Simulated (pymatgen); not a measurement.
# Sr₂FeO₃F: X-ray and neutron lines compared

Sr₂FeO₃F (space group P4/nmm, No. 129); a = 3.864 Å and c = 13.168 Å. The two patterns below are simulations from the same structure, for Cu Kα radiation (1.5418 Å) and neutrons of 1.622 Å (without magnetic scattering). The axis d doesn’t depend on the wavelength, so lines of the same planes stand at the same place.

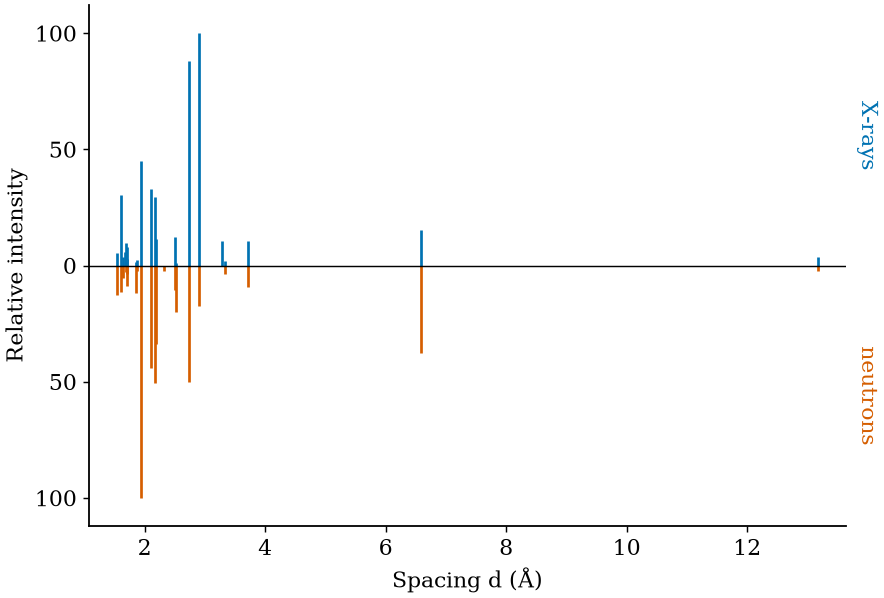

In the range that both cover, (103) (d = 2.901 Å) is the strongest line with X-rays and (200) (d = 1.932 Å) with neutrons. (200) goes from 45 % with X-rays to 100 % with neutrons. (103) goes from 100 % with X-rays to 18 % with neutrons. X-rays scatter from electrons, so Sr with 38 of them outweighs O with 8, and the atoms' scattering falls off towards small d. Neutrons scatter from nuclei, without such a fall-off, and with scattering lengths that have nothing to do with the number of electrons: 7.0 fm for Sr, 9.4 fm for Fe, 5.7 fm for F and 5.8 fm for O. The X-ray pattern was computed with B factors of 1.1 to 1.6 Å², the neutron pattern with B factors of 0.5 to 0.8 Å². Both patterns are scaled to their strongest line in the range shown, and some weak lines are left out.

What the underlying runs cost (pymatgen, Sr2FeO3F), all on 1 thread of Intel Xeon 6975P-C (Granite Rapids), shared host:

| run | wall time |
| --- | --- |
| X-ray powder pattern | 2.2 s |
| neutron powder pattern | 2.1 s |
